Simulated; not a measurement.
# CH₃NOSi: trial inputs and their diagnosis

3 inputs were typed for CH₃NOSi. Each is run as it stands; the log then has to tell whether the result can be used.

Method: the settings change from run to run; program: unnamed code, Gaussian basis.

## Step 1: The molecule

The structure was relaxed beforehand with PBE0-D4 in a triple-zeta def2 set.

7 atoms, charge 0, spin multiplicity 1.

Atoms are counted from 1 here; the program's logs count them from 0.

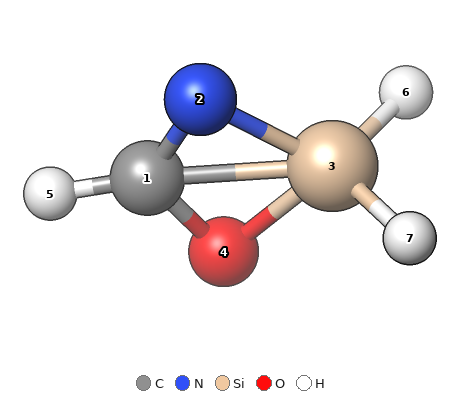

The structure; carbon grey, nitrogen blue, silicon light orange, oxygen red, hydrogen white; atoms are numbered from 1 in the order of the file.

## Step 2: Input 1

Input file in.yaml:

```yaml
crystal:
  periodic: [false, false, false]
  atoms:
    - {symbol: C, position_ang: [0.029357, -0.504129, -0.999372]}
    - {symbol: N, position_ang: [0.238484, -1.387256, 0.183327]}
    - {symbol: Si, position_ang: [0.061406, 0.498950, 0.906334]}
    - {symbol: O, position_ang: [-0.280119, 0.797255, -0.792868]}
    - {symbol: H, position_ang: [-0.081290, -0.974405, -1.986257]}
    - {symbol: H, position_ang: [-0.936498, 0.695958, 1.496493]}
    - {symbol: H, position_ang: [1.332229, 0.923379, 1.367806]}
basis:
  gaussian: {orbitals: cc-pVTZ}
hamiltonian: {xc: {name: LC-wPBE}}
accuracy: high
relax: {f_tol: 0.0001, max_steps: 2}
output: {forces: true}
```

Command:

```bash
dft run in.yaml --threads 2 --pin off --events-out ev --progress --plain --max-ram 4352MiB
```

Standard output:

```text
Functional definition: LC-wPBE
  name "LC-wPBE"
  cite "Vydrov & Scuseria, J. Chem. Phys. 125, 234109 (2006) doi:10.1063/1.2409292"
  cite "Heyd & Scuseria, J. Chem. Phys. 120, 7274 (2004) doi:10.1063/1.1668634"
  cite "Ernzerhof & Perdew, J. Chem. Phys. 109, 3313 (1998) doi:10.1063/1.476928"
  cite "Perdew, Burke & Ernzerhof, Phys. Rev. Lett. 77, 3865 (1996) doi:10.1103/PhysRevLett.77.3865"
  parent pbe
  parameter omega = 0.4/bohr
  exchange = pbe_x_sr(omega) + exact_x_lr(omega)
  correlation = pbe_c
3175 factors; integrals over basis functions are off by at most 2.2e-9 eV
623 factors; integrals over basis functions are off by at most 8.5e-10 eV
mean field evaluation 1: about -12488.3583 eV, gradient 5.3e1 eV
mean field evaluation 2: about -12485.7940 eV, gradient 6.4e1 eV
mean field evaluation 4: about -12493.6072 eV, gradient 4.5e0 eV
mean field evaluation 8: about -12493.6497 eV, gradient 1.0e-1 eV
mean field evaluation 16: about -12493.6498 eV, gradient 5.3e-5 eV
mean field -12493.64980243 eV, -459.1331617392 hartree, gradient 6.9e-8 eV, S^2 0.000000; 0 other end points of the search recorded, 0 dependent functions left out
the calculation of the forces begins
reference -12493.64980243 eV, -459.1331617392 hartree; 19, 19 occupied and 147, 147 virtual orbitals, 3175 factors
relax step   1: F+E_penalty+E_count = -12493.64980243 eV  Δ(F+E_penalty+E_count) = +0.000e0 eV  max|allowed force component| = 9.403e0 eV/Å  Δτ_max = 0.0000 Å  (37 SCF iters, accepted)
these checks for a lower state are left out or cut short: starts, cluster_reference, orbital_swaps, neighbouring_geometries, increment
3186 factors; integrals over basis functions are off by at most 2.8e-9 eV
623 factors; integrals over basis functions are off by at most 1.1e-9 eV
mean field evaluation 32: about -12495.9581 eV, gradient 1.7e-8 eV
mean field -12495.95806576 eV, -459.2179888520 hartree, gradient 1.7e-8 eV, S^2 0.000000; 0 other end points of the search recorded, 0 dependent functions left out
the calculation of the forces begins
reference -12495.95806576 eV, -459.2179888520 hartree; 19, 19 occupied and 147, 147 virtual orbitals, 3186 factors
relax step   2: F+E_penalty+E_count = -12495.95806576 eV  Δ(F+E_penalty+E_count) = -2.308e0 eV  max|allowed force component| = 4.275e0 eV/Å  Δτ_max = 0.1770 Å  (51 SCF iters, accepted)
Error: geometry relaxation did not converge after 2 steps: max|allowed force component| = 4.28e0 eV/Å (threshold 1.0e-4). Raise `relax.max_steps` over both its present limit and 2, loosen `relax.f_tol`, or start from a geometry closer to equilibrium. Where this run's directory can be resumed (`checkpoint.write`), a resume goes on for up to `relax.max_steps` more
```

Run time: 30 s. Hardware: 2 threads of Arm Neoverse V2, shared host; peak memory 0.82 GiB.

Diagnosis: It stopped unconverged. The relaxation is allowed too few steps for its threshold. The start was also shaken off the relaxed geometry, so there is far to go. To mend it, raise relax.max_steps.

## Step 3: Input 2

Input file in.yaml:

```yaml
crystal:
  periodic: [false, false, false]
  atoms:
    - {symbol: C, position_ang: [-0.108464, -0.554628, -0.972736]}
    - {symbol: N, position_ang: [0.128892, -1.193986, 0.048974]}
    - {symbol: Si, position_ang: [0.109011, 0.338868, 0.760486]}
    - {symbol: O, position_ang: [-0.202146, 0.751277, -0.808432]}
    - {symbol: H, position_ang: [-0.244374, -0.912677, -1.947581]}
    - {symbol: H, position_ang: [-0.964381, 0.645093, 1.637943]}
    - {symbol: H, position_ang: [1.340215, 0.860772, 1.237571]}
basis:
  gaussian: {orbitals: ANO-RCC-VTZP}
hamiltonian: {xc: {name: HF}}
correlation: {active_space: {window: {electrons: 3, orbitals: 2}}}
accuracy: high
```

The command is unchanged.

Standard output:

```text
Functional definition: HF
  name "HF"
  cite "Fock, Z. Phys. 61, 126 (1930) doi:10.1007/BF01340294"
  parent pbe
  exchange = exact_x
  correlation = 0
3110 factors; integrals over basis functions are off by at most 3.3e-9 eV
mean field evaluation 1: about -12476.7853 eV, gradient 4.1e1 eV
mean field evaluation 2: about -12476.9509 eV, gradient 4.1e1 eV
mean field evaluation 4: about -12480.4510 eV, gradient 3.3e0 eV
mean field evaluation 8: about -12480.4991 eV, gradient 1.7e-1 eV
mean field evaluation 16: about -12480.4993 eV, gradient 1.8e-8 eV
mean field -12480.49926048 eV, -458.6498882362 hartree, gradient 1.8e-8 eV, S^2 0.000000; 0 other end points of the search recorded, 0 dependent functions left out
reference -12480.49926048 eV, -458.6498882362 hartree; 19, 19 occupied and 147, 147 virtual orbitals, 3110 factors
Error: 3 electrons in 2 orbitals form no window around the highest filled level of the reference
```

It took 61 s on 2 threads of Arm Neoverse V2, shared host; peak memory 0.78 GiB.

Diagnosis: The run stopped with an error. The active space doesn't fit the electrons. Its coordinates are also moved off the relaxed structure. To mend it, choose a window whose electrons and orbitals fit the reference.

## Step 4: Input 3

Input file in.yaml:

```yaml
crystal:
  periodic: [false, false, false]
  atoms:
    - {symbol: C, position_ang: [-0.260057, -0.498226, -0.952462]}
    - {symbol: N, position_ang: [0.236622, -1.182728, -0.002400]}
    - {symbol: Si, position_ang: [0.036039, 0.414824, 0.791284]}
    - {symbol: O, position_ang: [-0.345387, 0.715650, -0.803670]}
    - {symbol: H, position_ang: [-0.318779, -1.072566, -1.926301]}
    - {symbol: H, position_ang: [-0.877855, 0.670803, 1.730932]}
    - {symbol: H, position_ang: [1.259218, 0.845312, 1.406592]}
basis:
  gaussian: {orbitals: x2c-TZVPPall}
hamiltonian: {xc: {name: CAM-B3LYP}, dispersion: d3bjatm}
scf: {lower_state_search: off}
relax: {f_tol: 0.001, max_steps: 1}
output: {forces: true}
```

The command is unchanged.

Standard output:

```text
Functional definition: CAM-B3LYP
  name "CAM-B3LYP"
  cite "Yanai, Tew & Handy, Chem. Phys. Lett. 393, 51 (2004) doi:10.1016/j.cplett.2004.06.011"
  cite "Iikura, Tsuneda, Yanai & Hirao, J. Chem. Phys. 115, 3540 (2001) doi:10.1063/1.1383587"
  cite "Becke, Phys. Rev. A 38, 3098 (1988) doi:10.1103/PhysRevA.38.3098"
  cite "Lee, Yang & Parr, Phys. Rev. B 37, 785 (1988) doi:10.1103/PhysRevB.37.785"
  cite "Vosko, Wilk & Nusair, Can. J. Phys. 58, 1200 (1980) doi:10.1139/p80-159"
  parameter alpha = 0.19
  parameter beta = 0.46
  parameter omega = 0.33/bohr
  parameter ac = 0.81
  # Exact exchange under (alpha + beta erf(omega r))/r, Becke's under what is left of 1/r.
  exchange = (1 - alpha - beta)*b88_x + beta*b88_x_sr(omega) + alpha*exact_x + beta*exact_x_lr(omega)
  correlation = (1 - ac)*vwn5_c + ac*lyp_c
these checks for a lower state are left out or cut short: stability, starts, cluster_reference, orbital_swaps, neighbouring_geometries, increment
965 factors; their error is unknown
277 factors; integrals over basis functions are off by at most 9.9e-7 eV
mean field evaluation 1: about -12512.4013 eV, gradient 6.0e1 eV
mean field evaluation 2: about -12509.3067 eV, gradient 7.0e1 eV
mean field evaluation 4: about -12518.8426 eV, gradient 5.4e0 eV
mean field evaluation 8: about -12518.8889 eV, gradient 6.1e-2 eV
mean field evaluation 16: about -12518.9011 eV, gradient 2.7e-4 eV
mean field -12518.90109795 eV, -460.0611297336 hartree, gradient 5.4e-6 eV, S^2 0.000000; 0 other end points of the search recorded, 0 dependent functions left out
the calculation of the forces begins
reference -12518.90120836 eV, -460.0611337910 hartree; 19, 19 occupied and 158, 158 virtual orbitals, 965 factors
relax step   1: F+E_penalty+E_count = -12518.99910526 eV  Δ(F+E_penalty+E_count) = +0.000e0 eV  max|allowed force component| = 9.016e0 eV/Å  Δτ_max = 0.0000 Å  (18 SCF iters, accepted)
Error: geometry relaxation did not converge after 1 steps: max|allowed force component| = 9.02e0 eV/Å (threshold 1.0e-3). Raise `relax.max_steps` over both its present limit and 1, loosen `relax.f_tol`, or start from a geometry closer to equilibrium. Where this run's directory can be resumed (`checkpoint.write`), a resume goes on for up to `relax.max_steps` more
```

Wall time 3.1 s (2 threads of Arm Neoverse V2, shared host); peak memory 0.4 GiB.

Diagnosis: The run did not converge. The relaxation is allowed too few steps for its threshold. The start was also shaken off the relaxed geometry, so there is far to go. Cure: raise relax.max_steps.

## Step 5: Summary

```
input                   level                ended                                                      cause   time
    1         LC-wPBE/cc-pVTZ        not converged  the relaxation is allowed too few steps for its threshold   30 s
    2         HF/ANO-RCC-VTZP  stopped by an error                 the active space doesn't fit the electrons   61 s
    3  CAM-B3LYP/x2c-TZVPPall        not converged  the relaxation is allowed too few steps for its threshold  3.1 s
```

**Reading.** 2 not converged, 1 stopped by an error.
